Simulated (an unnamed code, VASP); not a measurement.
# ZnBr2 in two plane-wave programs, part 2 of 2

Aim: how closely do two programs agree when they are given the same cell, functional and k mesh?  The cell comes out of the VASP series on this material, whose earlier steps may have relaxed, scaled or displaced it; both programs get it as it stands.

VASP 6.6.1 and the unnamed code.

So far. Step 3 (VASP: single point, PBEsol): The run ends at a pressure of -1.67 GPa, with forces up to 0.0016 eV/Å. Step 6 (unnamed code: single point, PBEsol, spin-orbit coupling): The run ends at a pressure of -1.60 GPa, with forces up to 0.027 eV/Å.

### Step 7. VASP: single point, PBEsol, spin-orbit coupling

Level of this step: PBEsol, spin-orbit coupling; plane waves and PAW (Zn, Br) (VASP).

The same cell, functional, mesh and smearing now go to VASP, with its own data sets and cutoff.

File INCAR:

```
SYSTEM = ZnBr2
PREC = Accurate
ENCUT = 400
EDIFF = 1E-08
NELM = 100
ISMEAR = 0
SIGMA = 0.02
LREAL = .FALSE.
ALGO = Normal
GGA = PS
LNONCOLLINEAR = .TRUE.
MAGMOM = 0 0 0 0 0 0 0 0 0
NBANDS = 38
GGA_COMPAT = .FALSE.
LASPH = .TRUE.
LSORBIT = .TRUE.
LORBIT = 11
LWAVE = .FALSE.
LCHARG = .FALSE.
KPAR = 4
```

File POSCAR:

```
ZnBr2
1.0
    3.1604700000     -2.1405320000      0.0000000000
    3.1604700000      2.1405320000      0.0000000000
   -1.2406700000      0.0000000000      6.9558430000
Zn Br
1 2
Direct
    0.0000000000      0.0000000000      0.0000000000
    0.2703384834      0.2703384834      0.7969717345
    0.7296615166      0.7296615166      0.2030282655
```

File KPOINTS:

```
Automatic mesh
0
Gamma
8 8 4
0 0 0
```

File KPOINTS_OPT:

```
points round the band edges
26
Reciprocal
  0.5000000000   0.0000000000   0.5000000000 1
  0.0000000000   0.0000000000   0.0000000000 1
  0.4959759646  -0.0040240354   0.5015796701 1
  0.5040240354   0.0040240354   0.4984203299 1
  0.5027254100  -0.0027254100   0.5000000000 1
  0.4972745900   0.0027254100   0.5000000000 1
  0.5000000000   0.0000000000   0.4911435456 1
  0.5000000000   0.0000000000   0.5088564544 1
  0.4849098673  -0.0150901327   0.5059237629 1
  0.5150901327   0.0150901327   0.4940762371 1
  0.5102202875  -0.0102202875   0.5000000000 1
  0.4897797125   0.0102202875   0.5000000000 1
  0.5000000000   0.0000000000   0.4667882961 1
  0.5000000000   0.0000000000   0.5332117039 1
 -0.0040240354  -0.0040240354   0.0015796701 1
  0.0040240354   0.0040240354  -0.0015796701 1
  0.0027254100  -0.0027254100   0.0000000000 1
 -0.0027254100   0.0027254100   0.0000000000 1
  0.0000000000   0.0000000000  -0.0088564544 1
  0.0000000000   0.0000000000   0.0088564544 1
 -0.0150901327  -0.0150901327   0.0059237629 1
  0.0150901327   0.0150901327  -0.0059237629 1
  0.0102202875  -0.0102202875   0.0000000000 1
 -0.0102202875   0.0102202875   0.0000000000 1
  0.0000000000   0.0000000000  -0.0332117039 1
  0.0000000000   0.0000000000   0.0332117039 1
```

Potentials, in the order of the species: Zn and Br (PBE family, release 64).

Launch:

```sh
$ mpirun -np 4 vasp_ncl
```

Numbers of over 12 decimals in the logs are rounded to 6 here.

Output:

```text
[banner, memory and clock lines left out]
running    4 mpi-ranks, on    1 nodes
[...]
[... a notice as in an earlier step ...]

 LDA part: xc-table for (Slater+PW92), standard interpolation
 POSCAR, INCAR and KPOINTS ok, starting setup
[...]
entering main loop
       N       E                     dE             d eps       ncg     rms          rms(c)
DAV:   1     0.185721622870E+03    0.18572E+03   -0.97452E+03  5928   0.111E+03
DAV:   2     0.161798433419E+02   -0.16954E+03   -0.15993E+03  6550   0.277E+02
DAV:   3    -0.741167582946E+01   -0.23592E+02   -0.23382E+02  6788   0.110E+02
DAV:   4    -0.802883335609E+01   -0.61716E+00   -0.61558E+00  7134   0.198E+01
[...]
DAV:  16    -0.761142524939E+01   -0.15086E-06   -0.25069E-07  6254   0.468E-03    0.672E-04
DAV:  17    -0.761142528291E+01   -0.33517E-07   -0.70242E-08  6672   0.183E-03    0.367E-04
DAV:  18    -0.761142528692E+01   -0.40104E-08   -0.17697E-09  5014   0.416E-04
   1 F= -.76114253E+01 E0= -.76114253E+01  d E =-.216145E-19  mag=    -0.0000     0.0000    -0.0000
 Start KPOINTS_OPT (optional k-point list driver)
k-point batch [1-26\26]
       N       E                     dE             ncg
DAV:   1     0.160567203422E+04   -0.79120E+04     1976
DAV:   2    -0.285828087722E+04   -0.44640E+04     2204
DAV:   3    -0.346615826220E+04   -0.60788E+03     2280
DAV:   4    -0.348154730988E+04   -0.15389E+02     2286
[...]
DAV:   8    -0.348171010572E+04   -0.21130E-05     2324
DAV:   9    -0.348171010579E+04   -0.71268E-07     2294
DAV:  10    -0.348171010579E+04   -0.25570E-08     1492
```

Hardware: 4 MPI ranks of Intel Xeon 6975P-C (Granite Rapids), shared host.

OUTCAR, selected parts (step 7):

```text
  Total       -0.9660647     -1.7879469     -0.1667444      0.0000000      0.0000000      0.0124528
  in kB      -16.4461260    -30.4377144     -2.8386288      0.0000000      0.0000000      0.2119942
  external PRESSURE =     -16.5741564 kB  Pullay stress =       0.0000000 kB

 POSITION                                       TOTAL-FORCE (eV/Angst)
 -----------------------------------------------------------------------------------
      0.00000      0.00000      0.00000         0.000000      0.000000      0.000000
      0.72001      0.00000      5.54361        -0.005171      0.000000     -0.001345
      4.36026      0.00000      1.41223         0.005171      0.000000      0.001345
 -----------------------------------------------------------------------------------
    total drift:                               -0.000000      0.000000      0.000000

  FREE ENERGIE OF THE ION-ELECTRON SYSTEM (eV)
  ---------------------------------------------------
  free  energy   TOTEN  =        -7.6114252869 eV

  energy  without entropy=       -7.6114252869  energy(sigma->0) =       -7.61142529

 magnetization (x)
# of ion       s       p       d       tot
------------------------------------------
    1        0.000   0.000   0.000   0.000
    2        0.000   0.000   0.000   0.000
    3        0.000   0.000   0.000   0.000
--------------------------------------------------
tot          0.000   0.000   0.000   0.000

 magnetization (y)
# of ion       s       p       d       tot
------------------------------------------
    1        0.000   0.000   0.000   0.000
    2        0.000   0.000   0.000   0.000
    3        0.000   0.000   0.000   0.000
--------------------------------------------------
tot          0.000   0.000   0.000   0.000

 magnetization (z)
# of ion       s       p       d       tot
------------------------------------------
    1        0.000   0.000   0.000   0.000
    2        0.000   0.000   0.000   0.000
    3        0.000   0.000   0.000   0.000
--------------------------------------------------
tot          0.000   0.000   0.000   0.000

[... 1 part as in an earlier step ...]

[... 2 further parts left out ...]
[key lines of the parts left out:]
E-fermi :  -1.0599
```

The run ends at a pressure of -1.66 GPa, with forces up to 0.0053 eV/Å.

### Step 8. Comparison

What differs besides the data sets and the points named for the pairs above, as far as they apply: spin-orbit coupling enters by fully relativistic files in the unnamed code and inside the spheres in VASP. Total energies have different zeros and are not compared.

Compared:

```
              quantity  unnamed  VASP  difference
        pressure (GPa)   -1.60  -1.66       +0.06
gap on the k mesh (eV)   3.030  3.025      +0.005
```

At this near-relaxed geometry the largest component of a force difference is 20 meV/Å. The unnamed code's pressure holds a Pulay correction of 0.04 GPa; VASP's holds none.

### Step 9. VASP: band structure, PBEsol

Levels along a path test the potential and the projectors away from the mesh points. The cell compared in this pair holds 93.64 Å³, against 94.11 Å³ for the pair before.

File INCAR:

```
SYSTEM = ZnBr2
PREC = Accurate
ENCUT = 400
EDIFF = 1E-06
NELM = 100
ISMEAR = 0
SIGMA = 0.02
LREAL = .FALSE.
ALGO = Normal
GGA = PS
NBANDS = 26
LORBIT = 11
LWAVE = .FALSE.
LCHARG = .FALSE.
KPAR = 4
ISIF = 2
```

File POSCAR:

```
ZnBr2
1.0
    3.1604700000     -2.1405320000      0.0000000000
    3.1604700000      2.1405320000      0.0000000000
   -1.2406700000      0.0000000000      6.9210637850
Zn Br
1 2
Direct
    0.0000000000      0.0000000000      0.0000000000
    0.2702424053      0.2702424053      0.7959869180
    0.7297575947      0.7297575947      0.2040130820
```

KPOINTS is that of step 7.

File KPOINTS_OPT:

```
Line mode
16
Line-mode
Reciprocal
  0.00000000   0.00000000   0.00000000 GAMMA
 -0.50000000  -0.50000000   0.00000000 Y

 -0.50000000  -0.50000000   0.00000000 Y
 -0.52486203  -0.52486203   0.31348045 F

 -0.52486203  -0.52486203   0.31348045 F
 -0.50000000  -0.50000000   0.50000000 L

 -0.50000000  -0.50000000   0.50000000 L
 -0.65041159  -0.34958841   0.50000000 I

 -0.34958841   0.34958841   0.50000000 I1
  0.00000000   0.00000000   0.50000000 Z

  0.00000000   0.00000000   0.50000000 Z
 -0.47513797  -0.47513797   0.68651955 F1

 -0.50000000  -0.50000000   0.00000000 Y
 -0.63163692  -0.36836308   0.00000000 X1

 -0.36836308   0.36836308   0.00000000 X
  0.00000000   0.00000000   0.00000000 GAMMA

  0.00000000   0.00000000   0.00000000 GAMMA
 -0.50000000   0.00000000   0.00000000 N

 -0.50000000   0.00000000   0.50000000 M
  0.00000000   0.00000000   0.00000000 GAMMA
```

Launch:

```sh
$ mpirun -np 4 vasp_std
```

Output:

```text
[... set-up lines as in an earlier step ...]
 entering main loop
       N       E                     dE             d eps       ncg     rms          rms(c)
DAV:   1     0.164231686498E+03    0.16423E+03   -0.97260E+03  4056   0.808E+02
DAV:   2     0.105322530076E+02   -0.15370E+03   -0.14191E+03  4444   0.212E+02
DAV:   3    -0.765730232599E+01   -0.18190E+02   -0.18005E+02  5076   0.756E+01
DAV:   4    -0.797373844056E+01   -0.31644E+00   -0.31615E+00  4642   0.109E+01
[...]
DAV:  11    -0.754848926857E+01   -0.25702E-04   -0.24220E-05  4448   0.399E-02    0.755E-03
DAV:  12    -0.754849112358E+01   -0.18550E-05   -0.61112E-06  4922   0.306E-02    0.292E-03
DAV:  13    -0.754849179118E+01   -0.66759E-06   -0.97509E-07  3924   0.589E-03
   1 F= -.75484918E+01 E0= -.75484918E+01  d E =-.176871E-19
 Start KPOINTS_OPT (optional k-point list driver)
k-point batch [1-78\160]
       N       E                     dE             ncg
DAV:   1     0.660068849946E+03   -0.50641E+05     4056
DAV:   2    -0.110778647486E+05   -0.11738E+05     4542
DAV:   3    -0.124305009956E+05   -0.13526E+04     5090
DAV:   4    -0.124526417889E+05   -0.22141E+02     4600
DAV:   5    -0.124527874588E+05   -0.14567E+00     5232
DAV:   6    -0.124527893381E+05   -0.18793E-02     4828
DAV:   7    -0.124527893715E+05   -0.33451E-04     5238
DAV:   8    -0.124527893722E+05   -0.61297E-06     3486
[...]
k-point batch [157-160\160]
       N       E                     dE             ncg
DAV:   1     0.367709270315E+05    0.17897E+02      208
DAV:   2     0.361289371208E+05   -0.64199E+03      224
DAV:   3     0.360534880120E+05   -0.75449E+02      240
DAV:   4     0.360521144401E+05   -0.13736E+01      254
DAV:   5     0.360521049520E+05   -0.94880E-02      254
DAV:   6     0.360521048190E+05   -0.13300E-03      244
DAV:   7     0.360521048164E+05   -0.26665E-05      262
DAV:   8     0.360521048163E+05   -0.55115E-07      172
```

From OUTCAR (step 9):

```text
  Total       -0.9665583     -1.8092147     -0.1665116      0.0000000      0.0000000      0.0044994
  in kB      -16.5372165    -30.9545470     -2.8489106      0.0000000      0.0000000      0.0769818
  external PRESSURE =     -16.7802247 kB  Pullay stress =       0.0000000 kB

 POSITION                                       TOTAL-FORCE (eV/Angst)
 -----------------------------------------------------------------------------------
      0.00000      0.00000      0.00000         0.000000      0.000000      0.000000
      0.72063      0.00000      5.50908        -0.002577      0.000000     -0.000679
      4.35964      0.00000      1.41199         0.002577      0.000000      0.000679
 -----------------------------------------------------------------------------------
    total drift:                               -0.000000     -0.000000      0.000000

  FREE ENERGIE OF THE ION-ELECTRON SYSTEM (eV)
  ---------------------------------------------------
  free  energy   TOTEN  =        -7.5484917912 eV

  energy  without entropy=       -7.5484917912  energy(sigma->0) =       -7.54849179

[... 3 further parts left out ...]
[key lines of the parts left out:]
E-fermi :  -1.0936
```

The run ends at a pressure of -1.68 GPa, with forces up to 0.0027 eV/Å.

### Step 10. The unnamed code: band structure, PBEsol

The same cell, functional, mesh and smearing now go to the unnamed code, which takes its cutoff from its data sets.

The cell comes out of the VASP series on this material, whose earlier steps may have relaxed, scaled or displaced it; both programs get it as it stands.

File input.yaml:

```yaml
crystal:
  lattice:
    - [3.16047, -2.140532, 0.0]
    - [3.16047, 2.140532, 0.0]
    - [-1.24067, 0.0, 6.921063785]
  atoms:
    - { symbol: Zn, position: [0.0, 0.0, 0.0] }
    - { symbol: Br, position: [0.2702424053, 0.2702424053, 0.795986918] }
    - { symbol: Br, position: [0.7297575947, 0.7297575947, 0.204013082] }
hamiltonian:
  xc: pbesol
  pseudopotentials: { kind: paw }
kpoints:
  mp_grid: { grid: [8, 8, 4] }
  band_path:
    path:
      - [0.0, 0.0, 0.0]
      - [-0.16667, -0.16667, 0.0]
      - [-0.33333, -0.33333, 0.0]
      - [-0.5, -0.5, 0.0]
      - [-0.50829, -0.50829, 0.10449]
      - [-0.51823, -0.51823, 0.22989]
      - [-0.52486, -0.52486, 0.31348]
      - [-0.51492, -0.51492, 0.38809]
      - [-0.50663, -0.50663, 0.45026]
      - [-0.51003, -0.48997, 0.5]
      - [-0.56016, -0.43984, 0.5]
      - [-0.62033, -0.37967, 0.5]
      - [-0.32628, 0.32628, 0.5]
      - [-0.18645, 0.18645, 0.5]
      - [-0.06992, 0.06992, 0.5]
      - [-0.06335, -0.06335, 0.52487]
      - [-0.22173, -0.22173, 0.58704]
      - [-0.41179, -0.41179, 0.66165]
      - [-0.51755, -0.48245, 0.0]
      - [-0.57021, -0.42979, 0.0]
      - [-0.61409, -0.38591, 0.0]
      - [-0.29469, 0.29469, 0.0]
      - [-0.1719, 0.1719, 0.0]
      - [-0.02456, 0.02456, 0.0]
      - [-0.1, 0.0, 0.0]
      - [-0.3, 0.0, 0.0]
      - [-0.46667, 0.0, 0.0]
      - [-0.5, 0.0, 0.5]
      - [-0.36667, 0.0, 0.36667]
      - [-0.2, 0.0, 0.2]
      - [0.0, 0.0, 0.0]
    npoints: 1
scf:
  occupations: { method: gaussian, width: 0.02 }
  n_extra_bands: 7
output:
  forces: true
  stress: true
  eigenvalues: true
  write_density: true
  write_potential: true
  elf: true
  volumetric_format: npy
```

Launch:

```sh
$ dft run input.yaml --threads 2 --pin off --max-ram 4608MiB --backend cpu --events-out ev --progress --plain --runs-dir out
```

Output:

```text
[...]
Crystal: 3 atoms, lattice volume = 93.643 Å³
Basis set: ecut = 420 eV, 1841 PW (Γ), exchange–correlation on 54×54×96 points (8 copies of the dense FFT grid, shifted against one another)
Bands: 20, of which v1, the nominal top of the filled ones, is band 13 counted from 1 (12 counted from 0)
Symmetry: 4 space group operations
[...]
k-points: 78 of 256
[...]
k-point 0: bands = [... 9 lower, 0.9266, 1.1140, 1.2685, 1.3425, 4.5198, 6.4061, 7.8556, 9.7109, ... 3 higher]
  k-point 1: bands = [... 9 lower, 0.9402, 1.0976, 1.1747, 1.2984, 4.8293, 6.4247, 7.8704, 9.3839, ... 3 higher]
  k-point 2: bands = [... 9 lower, 0.9573, 1.0776, 1.0815, 1.2969, 5.1424, 6.4359, 7.8857, 9.1041, ... 3 higher]
  k-point 77: bands = [... 9 lower, -0.7022, 0.0303, 0.7839, 0.9633, 4.9198, 7.3645, 9.4226, 9.5725, ... 3 higher]
[key lines of the parts left out:]
SCF converged after 7 iterations
Free energy (F): -8756.126908 eV
Fermi energy:    2.977833 eV
P = ⅓ Tr σ = -1.6287 GPa (-16.287 kbar)
```

The job ended after 5.3 s (2 threads of Arm Neoverse V2, shared host; peak memory 0.41 GiB; 10 s of CPU time).

### Step 11. Differences

Both answers:

```
                     quantity  unnamed  VASP  difference
               pressure (GPa)   -1.63  -1.68       +0.05
gap over the path points (eV)   3.084  3.076      +0.008
```

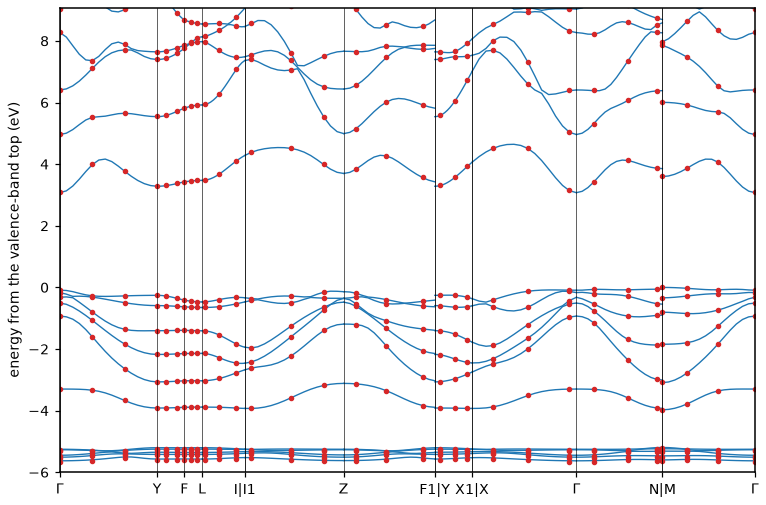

Bands from VASP (lines) and levels from the unnamed code (dots). Dots without a line are higher empty bands that the VASP plot leaves out.

Levels at points of the path, from each program's valence-band top (eV; 4 filled, then empty):

```
k (reciprocal lattice)                                 unnamed                                    VASP
     0.000 0.000 0.000  -0.51 -0.32 -0.17 -0.09 3.08 4.97 6.42  -0.51 -0.32 -0.17 -0.09 3.08 4.96 6.41
   -0.167 -0.167 0.000  -1.07 -0.80 -0.32 -0.28 3.99 5.53 7.12  -1.07 -0.80 -0.31 -0.27 3.98 5.52 7.11
   -0.333 -0.333 0.000  -1.84 -1.36 -0.50 -0.28 3.78 5.66 7.72  -1.84 -1.36 -0.50 -0.28 3.77 5.65 7.71
   -0.500 -0.500 0.000  -2.17 -1.40 -0.59 -0.26 3.29 5.55 7.40  -2.17 -1.40 -0.59 -0.26 3.28 5.54 7.40
   -0.508 -0.508 0.104  -2.17 -1.40 -0.60 -0.28 3.31 5.59 7.45  -2.17 -1.40 -0.60 -0.28 3.30 5.58 7.44
   -0.518 -0.518 0.230  -2.15 -1.40 -0.61 -0.36 3.38 5.72 7.60  -2.16 -1.40 -0.61 -0.35 3.37 5.71 7.60
   -0.525 -0.525 0.313  -2.14 -1.39 -0.63 -0.41 3.44 5.82 7.76  -2.15 -1.39 -0.63 -0.41 3.43 5.82 7.76
   -0.515 -0.515 0.388  -2.14 -1.40 -0.64 -0.45 3.46 5.89 7.94  -2.14 -1.40 -0.64 -0.45 3.46 5.88 7.93
   -0.507 -0.507 0.450  -2.14 -1.40 -0.65 -0.47 3.48 5.92 7.98  -2.14 -1.41 -0.65 -0.47 3.47 5.91 7.97
   -0.510 -0.490 0.500  -2.14 -1.41 -0.65 -0.47 3.49 5.94 7.97  -2.15 -1.41 -0.65 -0.47 3.48 5.93 7.96
```

At this near-relaxed geometry the largest component of a force difference is 22 meV/Å. Among the levels compared (up to four filled and three empty ones at each point), filled levels agree within 4 meV and empty ones within 12 meV. The unnamed code's pressure holds a Pulay correction of 0.04 GPa; VASP's holds none.

### Step 12. Further runs

The difference is large enough to ask for its cause, so further runs change the set-up of one program at a time, as the table lists.

```
                                                           run  r.m.s. force difference (meV/Å)
                                                      as above                               14
cores kept as stored, as VASP does, whose cores stay as stored                               13
                      unnamed's larger PAW set (cutoff 800 eV)                               14
                   norm-conserving potentials (cutoff 1143 eV)                               14
```

Wall times of the further runs, in the table's order: the unnamed code 4.8 s, the unnamed code 23 s and the unnamed code 21 s, on 2 threads of Arm Neoverse V2, shared host.

### Step 13. Results

| Property | Result |
| --- | --- |
| r.m.s. force difference (single point, PBEsol) | 14 meV/Å |
| difference in gap on the k mesh (single point, PBEsol, spin-orbit coupling) | 0.0053 eV |
| r.m.s. force difference (single point, PBEsol, spin-orbit coupling) | 11 meV/Å |
| r.m.s. force difference (band structure, PBEsol) | 14 meV/Å |

In words: The r.m.s. force difference is 14 meV/Å (band structure, PBEsol), beyond the 12 meV/Å picked in this series as the mark of a large difference. For single point, PBEsol: no further run halves the r.m.s. force difference; only the unnamed code's side was varied, and the unnamed code's runs with other potentials lie closer to each other than to VASP, which for this quantity points to VASP's side; this was not tested here. For band structure, PBEsol: no further run halves the r.m.s. force difference; only the unnamed code's side was varied, and the unnamed code's runs with other potentials lie closer to each other than to VASP, which for this quantity points to VASP's side; this was not tested here. 2 further runs on this material are not shown. How closely two codes agree says nothing of how well the functional describes the real material.

[Lines on the potential files, build, host, timing and source positions are cut from VASP's logs without a mark.]

[Logs are printed without paths, hosts, clocks, repeated set-up lines and the standing remarks that a program may print on its own settings, such as how far it seeks lower states.]

[Hosts, paths, dates, database ids (printed as entryN), source tags and the programs' standing remarks are cut or masked in the printed files.]
